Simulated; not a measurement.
## Single-point calculation, with input and output: Ti16NO31 (charge −1) (part 1 of 3)

- system: Ti16NO31 (defect cell, 48 atoms in the cell, total charge −1)
- method: DFT PBE, scalar-relativistic, plane waves, PAW, spin-polarised

The structure derives from a Materials Project entry.

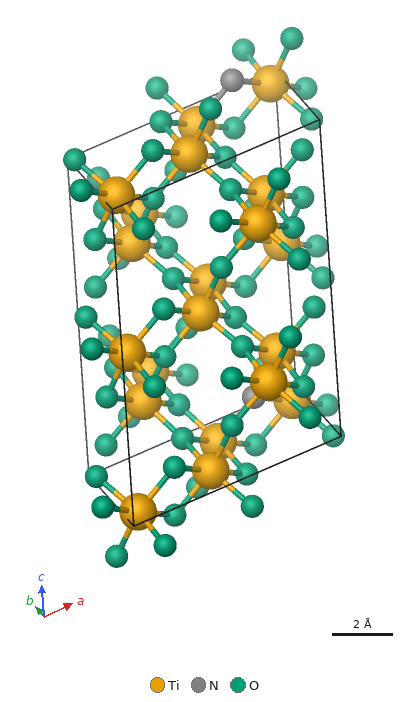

Figure 1. The structure as given in the input (ball-and-stick view of the cell of the calculation, seen slightly off an axis; bonded neighbours outside the cell are drawn too).

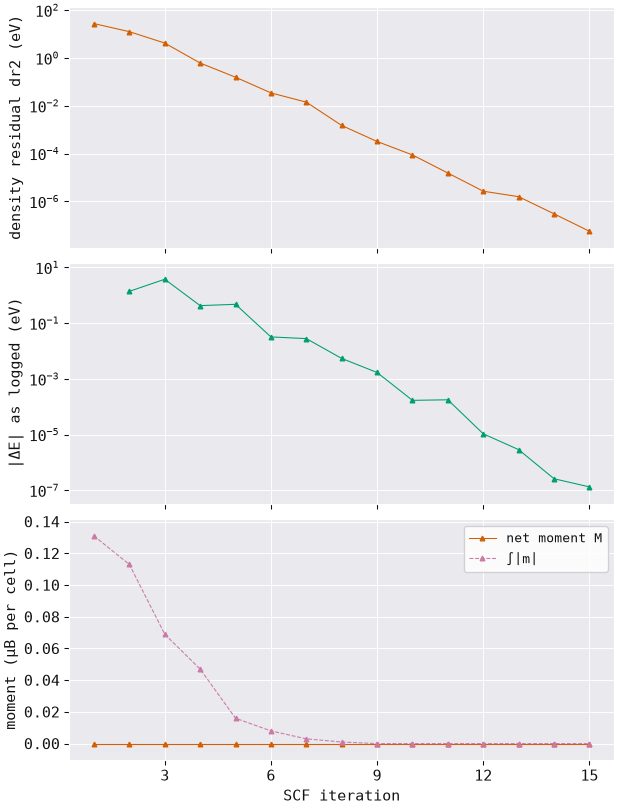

Figure 2. Convergence of the self-consistent field: density residual dr2, size of the energy change and magnetic moment against the SCF iteration. The residual falls at every step. The net moment stays at 0.0 μB per cell, and ∫|m| falls to zero.

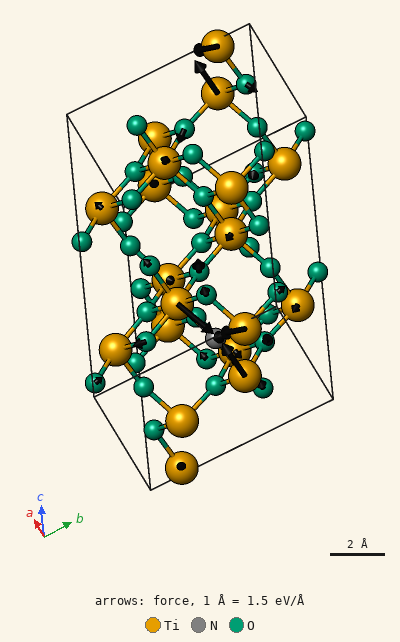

Figure 3. Forces on the atoms as black arrows (ball-and-stick view of the cell of the calculation, seen at an oblique angle); the smallest are left out. The largest act on Ti9 (2.71 eV/Å); Ti16 (2.61 eV/Å); Ti7 (2.58 eV/Å); O33 (1.02 eV/Å), among others. Atoms are counted from 1 in the order of the input and aren't labelled in the picture. 

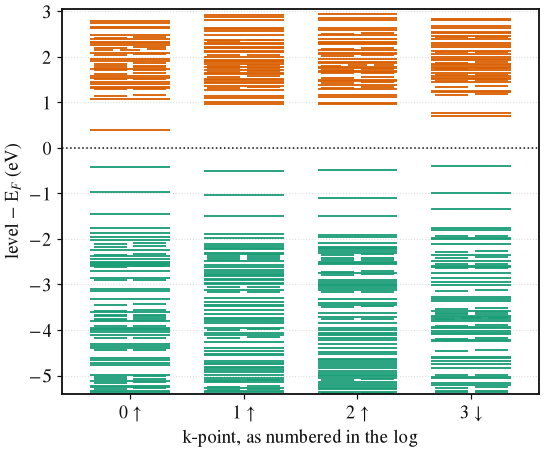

Figure 4. Kohn–Sham levels near the Fermi level (dotted) at the few k-points that the log prints; levels within 0.02 eV of each other stand side by side. Among these points the highest filled and lowest empty levels are 0.81 eV apart, which is the gap on the mesh.

The input and output of the run follow.

The input
```yaml
crystal:
  lattice:
    - [2.633531, -5.41331, -4.796637]
    - [2.633531, 5.41331, -4.796637]
    - [10.824136, 0.0, 0.0]
  atoms:
    - { symbol: Ti, position: [0.690078901, 0.0596095856, 0.2505157223] }
    - { symbol: Ti, position: [0.1912341692, 0.5575525334, 0.2509741519] }
    - { symbol: Ti, position: [0.441597812, 0.3091979972, 0.4995253042] }
    - { symbol: Ti, position: [0.94052457, 0.8100486107, 0.4996197516] }
    - { symbol: Ti, position: [0.1910192981, 0.5609060833, 0.7493608518] }
    - { symbol: Ti, position: [0.6903887291, 0.0600348887, 0.7505368195] }
    - { symbol: Ti, position: [0.9394836583, 0.8078270484, 0.0014653506], spin: 0.2 }
    - { symbol: Ti, position: [0.4386446317, 0.3086643153, 0.001378854] }
    - { symbol: Ti, position: [0.81159338, 0.4355748164, 0.2524669115], spin: 0.2 }
    - { symbol: Ti, position: [0.3103076816, 0.939169384, 0.2507919085] }
    - { symbol: Ti, position: [0.5597177826, 0.6900667664, 0.5007762224] }
    - { symbol: Ti, position: [0.0611199488, 0.1885236255, 0.5010987111] }
    - { symbol: Ti, position: [0.3102165407, 0.941468556, 0.750369885] }
    - { symbol: Ti, position: [0.8109764897, 0.4389209611, 0.7497778414] }
    - { symbol: Ti, position: [0.0613338853, 0.1895670986, -0.0023939426] }
    - { symbol: Ti, position: [0.5568173982, 0.6892284216, -0.0009368339], spin: 0.2 }
    - { symbol: "N", position: [0.7192339612, 0.5953369032, 0.1086394032], spin: 0.52 }
    - { symbol: O, position: [0.2291284347, 0.1049151314, 0.1041583267] }
    - { symbol: O, position: [0.4794209941, 0.8565530053, 0.3541355817] }
    - { symbol: O, position: [0.9838439724, 0.3542432628, 0.3558837187] }
    - { symbol: O, position: [0.2300219482, 0.10713563, 0.6033949024] }
    - { symbol: O, position: [0.7275767882, 0.6055833647, 0.6051547394] }
    - { symbol: O, position: [0.9789037612, 0.356011533, 0.8539545044] }
    - { symbol: O, position: [0.4780650109, 0.8594444897, 0.8506126461] }
    - { symbol: O, position: [0.7733385718, 0.8924303878, 0.3950134347] }
    - { symbol: O, position: [0.2760125221, 0.3940484263, 0.3941761386] }
    - { symbol: O, position: [0.5213383437, 0.1468515806, 0.6457360941] }
    - { symbol: O, position: [0.0218110947, 0.6436653844, 0.6455239958] }
    - { symbol: O, position: [0.2719826764, 0.3930879827, 0.894672978] }
    - { symbol: O, position: [0.7708549689, 0.8956652023, 0.8948993024] }
    - { symbol: O, position: [0.0216413317, 0.6444653811, 0.1472449714] }
    - { symbol: O, position: [0.5211371989, 0.1453005812, 0.1466463276] }
    - { symbol: O, position: [0.6447534523, 0.5243226451, 0.3924968674], spin: 0.05 }
    - { symbol: O, position: [0.1452217326, 0.01995458, 0.3963580646] }
    - { symbol: O, position: [0.3931018448, 0.7723108114, 0.6450889259] }
    - { symbol: O, position: [0.895280708, 0.271704156, 0.645968514] }
    - { symbol: O, position: [0.1452335723, 0.0242560376, 0.8940029683] }
    - { symbol: O, position: [0.6472378535, 0.5204618079, 0.8979518937], spin: 0.05 }
    - { symbol: O, position: [0.8932776219, 0.2737753492, 0.1434625389] }
    - { symbol: O, position: [0.3987673748, 0.7698032446, 0.1470748981] }
    - { symbol: O, position: [0.8561474241, 0.9773408754, 0.1044440298] }
    - { symbol: O, position: [0.3497769394, 0.4797293563, 0.1012164512] }
    - { symbol: O, position: [0.6091423388, 0.2218686431, 0.3590446869] }
    - { symbol: O, position: [0.1071641758, 0.7285257971, 0.353792687] }
    - { symbol: O, position: [0.3574701139, 0.4794846679, 0.6036699648] }
    - { symbol: O, position: [0.8566053396, 0.9791296661, 0.603500521] }
    - { symbol: O, position: [0.1051489243, 0.7278801674, 0.8555049865] }
    - { symbol: O, position: [0.605955573, 0.2298047686, 0.8540529531] }
magnetization:
  spin_polarized: true
total_charge: -1
basis:
  ecutwfc: 420
  fft_grid_basis: typed
kpoints:
  mp_grid: { grid: [2, 2, 1] }
hamiltonian:
  xc: pbe
  pseudopotentials: { kind: paw }
scf:
  occupations: { method: gaussian, width: 0.05 }
output:
  forces: true
  stress: false
  eigenvalues: true
  bader: true
  write_density: true
  volumetric_format: npy
  populations: true
```

Launch command:
```bash
dft run input.yaml --threads 4 --pin off --max-ram 10240MiB --backend cpu --events-out ev --progress --plain --runs-dir out
```

Output
```
Engine: dft, aarch64-unknown-linux-gnu
Pseudopotentials: kind: paw
Pseudopotential: Ti, paw, valence charge 12, recommended cutoff 420 eV (normal), Ti.paw
Pseudopotential: N, paw, valence charge 5, recommended cutoff 420 eV (normal), N.paw
Pseudopotential: O, paw, valence charge 6, recommended cutoff 420 eV (normal), O.paw
Functional definition: PBE
  parameter kappa = 0.804
  parameter beta = 0.06672455060314922
  exchange = pbe_x(kappa = kappa, mu = beta*pi^2/3)
  correlation = pbe_c(beta = beta)
Crystal: 48 atoms, lattice volume = 562.112 Å³
Basis set: ecut = 420 eV, 10985 PW (Γ), exchange–correlation on 108×108×150 points (8 copies of the dense FFT grid, shifted against one another)
Bands: 241, of which v1, the nominal top of the filled ones, is band 192 counted from 1 (191 counted from 0)
Symmetry: 1 space group operations
Space group: P1 (ITA 1), of the structure as read, at distance tolerance 8.3e-5 Å
Magnetic group: BNS 1.1 (UNI 1), of the structure as read, at distance tolerance 8.3e-5 Å
k-points: 4
Non-local potential: Ti, projectors of the file, l = 0: 3, l = 1: 2, l = 2: 3, l = 3: 1
Non-local potential: N, projectors of the file, l = 0: 2, l = 1: 2, l = 2: 1
Non-local potential: O, projectors of the file, l = 0: 2, l = 1: 2, l = 2: 1
PAW form: soft (Blöchl's): semilocal exchange-correlation on the pseudo side does not see the compensation charge
PAW one-centre angular grid: Ti, 590 points (default); XC on 64 Gauss nodes
PAW one-centre angular grid: N, 110 points (default); XC on 64 Gauss nodes
PAW one-centre angular grid: O, 110 points (default); XC on 64 Gauss nodes
Initial density: superposition of atomic densities (chi_scale 0.1, normalization cell, long waves kept (reshape's long-wave potential 0.22 eV rms))
Starting moments: Σ|m| = 1.22 μB on 6 of 48 sites
Initial wavefunctions: pseudopotential atomic-orbital guess
Functional: x = pbe(κ = 0.804, μ = 0.2195149727645171), c = pbe(β = 0.06672455060314922)
SCF iter   1: F=—  HF=-58020.478589 eV  |F-HF|=—  |Δ(HF+E_count)|=         —  Δρ=3.35e-2 (↑2.95e-2 ↓3.35e-2)  dr2=2.74e1  dr2_m=1.87e-1  M=0.000 μB ∫|m|=0.131 μB  β_m=0.30  ethr=3.10e-3  ⟨swp⟩=4.2  Hψ=7122  notcnv=0  defer=12
Mixer restart at iter 1: flushing history
preconditioner: auto → Resta (q_TF=auto, 2.560 Å⁻¹)  ε∞=7.6  [insulator: Δε(μ)=0.846 eV  Ē_g=9.736 eV  σ=0.050 eV  W_gap=1.00  n_scr=158 (ndim 8)  ℏωp=25.1 eV  f_vac=0.000  D(μ)=0.00/eV (n_scr^D=0)  ε∞_Penn≈7.6]
spin=Collinear: Resta preconditioning applied to the charge; magnetization (m = ρ↑ − ρ↓) channel mixes plain (no charge-response kernel on spin).
SCF iter   2: F=—  HF=-58021.868185 eV  |F-HF|=—  |Δ(HF+E_count)|=    1.39e0  Δρ=2.21e-2 (↑1.90e-2 ↓2.21e-2)  dr2=1.26e1  dr2_m=9.13e-2  M=0.000 μB ∫|m|=0.113 μB  β_m=0.48  ethr=3.10e-3  ⟨swp⟩=2.0  Hψ=3047  notcnv=0  defer=345
SCF iter   3: F=—  HF=-58025.648472 eV  |F-HF|=—  |Δ(HF+E_count)|=    3.78e0  Δρ=1.12e-2 (↑1.08e-2 ↓1.12e-2)  dr2=4.20e0  dr2_m=1.25e-2  M=0.000 μB ∫|m|=0.069 μB  β_m=0.56  ethr=3.10e-3  ⟨swp⟩=2.0  Hψ=2893  notcnv=0  defer=351
SCF iter   4: F=—  HF=-58025.221631 eV  |F-HF|=—  |Δ(HF+E_count)|=   4.27e-1  Δρ=5.50e-3 (↑5.47e-3 ↓5.50e-3)  dr2=6.14e-1  dr2_m=3.78e-4  M=0.000 μB ∫|m|=0.047 μB  β_m=0.65  ethr=1.09e-3  ⟨swp⟩=2.0  Hψ=3073  notcnv=0  defer=356
SCF iter   5: F=—  HF=-58025.697778 eV  |F-HF|=—  |Δ(HF+E_count)|=   4.76e-1  Δρ=2.23e-3 (↑2.09e-3 ↓2.23e-3)  dr2=1.57e-1  dr2_m=1.94e-4  M=0.000 μB ∫|m|=0.016 μB  β_m=0.66  ethr=1.60e-4  ⟨swp⟩=2.0  Hψ=3036  notcnv=0  defer=356
SCF iter   6: F=—  HF=-58025.729906 eV  |F-HF|=—  |Δ(HF+E_count)|=   3.21e-2  Δρ=1.17e-3 (↑1.17e-3 ↓1.16e-3)  dr2=3.46e-2  dr2_m=7.33e-5  M=0.000 μB ∫|m|=0.008 μB  β_m=0.72  ethr=4.09e-5  ⟨swp⟩=2.0  Hψ=2746  notcnv=0  defer=356
SCF iter   7: F=—  HF=-58025.757924 eV  |F-HF|=—  |Δ(HF+E_count)|=   2.80e-2  Δρ=7.29e-4 (↑7.29e-4 ↓7.18e-4)  dr2=1.42e-2  dr2_m=6.29e-6  M=0.000 μB ∫|m|=0.003 μB  β_m=0.68  ethr=9.02e-6  ⟨swp⟩=2.0  Hψ=2804  notcnv=0  defer=356
SCF iter   8: F=—  HF=-58025.763355 eV  |F-HF|=—  |Δ(HF+E_count)|=   5.43e-3  Δρ=2.62e-4 (↑2.61e-4 ↓2.62e-4)  dr2=1.50e-3  dr2_m=2.74e-7  M=0.000 μB ∫|m|=0.001 μB  β_m=0.75  ethr=3.69e-6  ⟨swp⟩=2.0  Hψ=2722  notcnv=0  defer=356
SCF iter   9: F=—  HF=-58025.765050 eV  |F-HF|=—  |Δ(HF+E_count)|=   1.70e-3  Δρ=1.22e-4 (↑1.22e-4 ↓1.22e-4)  dr2=3.21e-4  dr2_m=1.02e-7  M=0.000 μB ∫|m|=0.000 μB  β_m=0.73  ethr=3.91e-7  ⟨swp⟩=2.0  Hψ=2952  notcnv=0  defer=356
SCF iter  10: F=—  HF=-58025.765219 eV  |F-HF|=—  |Δ(HF+E_count)|=   1.70e-4  Δρ=6.49e-5 (↑6.46e-5 ↓6.49e-5)  dr2=8.78e-5  dr2_m=6.23e-8  M=0.000 μB ∫|m|=0.000 μB  β_m=0.71  ethr=8.37e-8  ⟨swp⟩=2.0  Hψ=2950  notcnv=0  defer=356
SCF iter  11: F=—  HF=-58025.765041 eV  |F-HF|=—  |Δ(HF+E_count)|=   1.78e-4  Δρ=2.51e-5 (↑2.51e-5 ↓2.48e-5)  dr2=1.54e-5  dr2_m=2.14e-8  M=0.000 μB ∫|m|=0.000 μB  β_m=0.75  ethr=2.29e-8  ⟨swp⟩=2.0  Hψ=2696  notcnv=0  defer=356
SCF iter  12: F=—  HF=-58025.765052 eV  |F-HF|=—  |Δ(HF+E_count)|=   1.07e-5  Δρ=1.05e-5 (↑9.95e-6 ↓1.05e-5)  dr2=2.67e-6  dr2_m=8.54e-9  M=0.000 μB ∫|m|=0.000 μB  β_m=0.88  ethr=4.00e-9  ⟨swp⟩=2.0  Hψ=2700  notcnv=0  defer=356
SCF iter  13: F=—  HF=-58025.765055 eV  |F-HF|=—  |Δ(HF+E_count)|=   2.89e-6  Δρ=8.31e-6 (↑8.06e-6 ↓8.31e-6)  dr2=1.58e-6  dr2_m=1.27e-9  M=0.000 μB ∫|m|=0.000 μB  β_m=0.76  ethr=6.94e-10  ⟨swp⟩=2.0  Hψ=3352  notcnv=0  defer=356
SCF iter  14: F=—  HF=-58025.765055 eV  |F-HF|=—  |Δ(HF+E_count)|=   2.61e-7  Δρ=3.45e-6 (↑3.45e-6 ↓3.24e-6)  dr2=3.03e-7  dr2_m=4.56e-10  M=0.000 μB ∫|m|=0.000 μB  β_m=0.73  ethr=4.12e-10  ⟨swp⟩=2.0  Hψ=3352  notcnv=0  defer=356
SCF iter  15: F=-58025.765055 eV  HF=-58025.765055 eV  |F-HF|=9.55e-9  |Δ(HF+E_count)|=   1.33e-7  Δρ=1.32e-6 (↑1.32e-6 ↓1.31e-6)  dr2=5.65e-8  dr2_m=4.37e-11  M=0.000 μB ∫|m|=0.000 μB  ethr=2.60e-11  ⟨swp⟩=9.5  Hψ=9066  notcnv=0
SCF 1 converged in 15 iterations: F = -58025.765055 eV  dr2 = 5.65e-8
  greatest PAW one-centre occupation: 0.999 electrons in one spin orbital (limit 2), on the Ti atom at site 2 (counted from 0), in its partial waves of l = 0
WARN: the starting moments were not kept: the SCF closed with an absolute magnetisation of 1.4e-5 μB, where they sum to 1.22 μB in size (6 sites). That is at most 0.1 of that sum. Measured as dr2_m measures the in/out step, that magnetisation stands 3.5e-11 eV from none, at or under the dr2_threshold of 1.0e-7 eV: it is no larger than a step whose dr2_m would equal this threshold. The system may hold no moment; this SCF shows only that its start led to no more than that. To try another start: raise the starting moments (crystal.atoms[].spin, magnetization.per_species, magnetization.initial_magnetization, or on a non-collinear deck that types none of these the spinor_matrix: blocks that start its atoms; where the total moment is fixed, keep their sum and leave initial_magnetization as it is; typed ones take the place of any that the run laid by itself, positive ones on a crystal's lanthanoids without a Hubbard term where scf.initial_density.shell_occupations: [] is typed) or, if the notice of its spin-set hold's release reads "site moments contracting" or "site moments show no strong build", lengthen the hold (scf.mixing.spin_hold: { on: { confirm: 4 } }). Each may lead to a state that holds a moment. A second SCF, from the converged charge density, with the starting moments and any scf.initial_density.shell_occupations laid on it anew, would have followed, and was not run: the deck does not ask for one (magnetization.retry_lost_moments is false, the default). To let it run, set magnetization.retry_lost_moments: true and run the deck again, where that key's refused combinations let it; where memory then withholds it, that run's warning says so.
SCF converged after 15 iterations
Magnetization: 0.0000 μB (192.0000 up, 192.0000 down)
Absolute magnetization: 0.0000 μB (∫|ρ↑−ρ↓|, with the PAW one-centre terms)
Spin contamination: 0.0000 ħ² per cell (⟨S²⟩ above its minimum at these occupations)
Per-site moments (μB) at R_I (Å): [(3.1698998537114005e-8, 0.8045091291893048), (3.75381893668746e-8, 0.7990036033957941), (1.208133095394385e-7, 0.7974998873126606), (1.4034782912616986e-8, 0.8041783318388106), (-3.072156373775232e-8, 0.8034724438848296), (5.9769275431734004e-9, 0.7954484536941419), (1.2958219171274255e-6, 0.8009886733420687), (1.2834573356398237e-7, 0.8009064127557901), (1.1169370180294641e-6, 0.801016201853048), (1.0338969572766216e-7, 0.8006423267729444), (1.5607324760984494e-8, 0.8013389318578872), (6.570727768454095e-8, 0.7937760291803511), (1.248713524573934e-8, 0.795385583727738), (5.523740040660759e-8, 0.8045354880816367), (3.2261908206405966e-8, 0.7994481738421397), (1.058297206466441e-6, 0.800006332196883), (-4.2280509738743745e-6, 0.8114527069230961), (-5.373447300126491e-8, 0.8054895229334755), (2.007874448652377e-8, 0.8047376170917429), (-3.9880081792434394e-9, 0.7937760291803511), (-3.7278043910072774e-8, 0.8042693278700507), (-3.181967677814461e-8, 0.8045354880816367), (2.734768658874235e-8, 0.7994481738421397), (1.0564016101658753e-8, 0.795385583727738), (-4.010646890628819e-9, 0.8045091291893048), (-6.258717117554011e-9, 0.7990036033957941), (-3.250501158344345e-9, 0.7974998873126606), (-1.5620921891048924e-8, 0.8041783318388106), (-2.6308617124495855e-9, 0.8034724438848296), (-2.0856488465444472e-7, 0.7954484536941419), (-2.413355256102203e-7, 0.8018724806670534), (-2.8500826558833004e-8, 0.8009064127557901), (-1.6201987154170025e-7, 0.801016201853048), (-5.46507119054487e-8, 0.8006423267729444), (9.098263627463517e-9, 0.8013389318578872), (-4.853946354109849e-9, 0.8038943957197714), (-1.835261005419488e-8, 0.7983022417357348), (-1.5705051507734227e-7, 0.8043011635259427), (-1.4999041878227462e-7, 0.8061647397413457), (-1.611223612211535e-7, 0.800006332196883), (-5.927851925528136e-8, 0.8061710531507303), (-7.697695812034751e-8, 0.8010081571001836), (-8.215594637057547e-8, 0.8005047609989934), (5.944280765055303e-9, 0.8046891817842864), (-1.9878868908383732e-8, 0.8038505586909674), (-2.78529399997889e-9, 0.8067886075588565), (-6.011818495432681e-8, 0.8009886733420687), (-3.5957643718885894e-8, 0.805183176965245)]
Free energy (F): -58025.765055 eV
Harris-Foulkes:  -58025.765055 eV  (|F-HF|=9.55e-9)
Internal energy: -58025.765055 eV  (E = F + TS)
E sigma→0 (E₀):  -58025.765055 eV
Fermi energy:    8.634063 eV
--- Per-component energies (eV) ---
  E_band       = -3754.329794
  E_kinetic    = 9925.809541
  E_local      = -28814.519723  (includes V_loc(G=0)·N_el)
  E_nonlocal   = 1574.737393
  E_hartree    = 11163.874866
  E_xc         = -3930.447781
  E_vxc        = -4976.756485  (∫ρ·V_xc dr)
  E_paw        = -21746.323693  (= ΣΔE_a)
  E_vpaw       = -3791.443307  (= ΣTr[D̂ρ^β])
  E_aug_tail   = 0.079239  (compensation charges beyond the density's cutoff)
  E_ewald      = -26198.974898
  E_smearing   = -0.000000  (= −TS)
  E_closure    = 0.000000  (closes the sum)
  E_deformation_potential = -16.803439  (in the stress; not in F)
  Σ components = -58025.765055   (vs F -58025.765055, Δ=0.00e0)
```

Time and hardware: the run behind this (48 atoms in its input) took 4.6 min of wall time on 4 threads of Arm Neoverse N1, with a peak memory of 2.9 GiB. The host was shared with other jobs. The program was a development build.
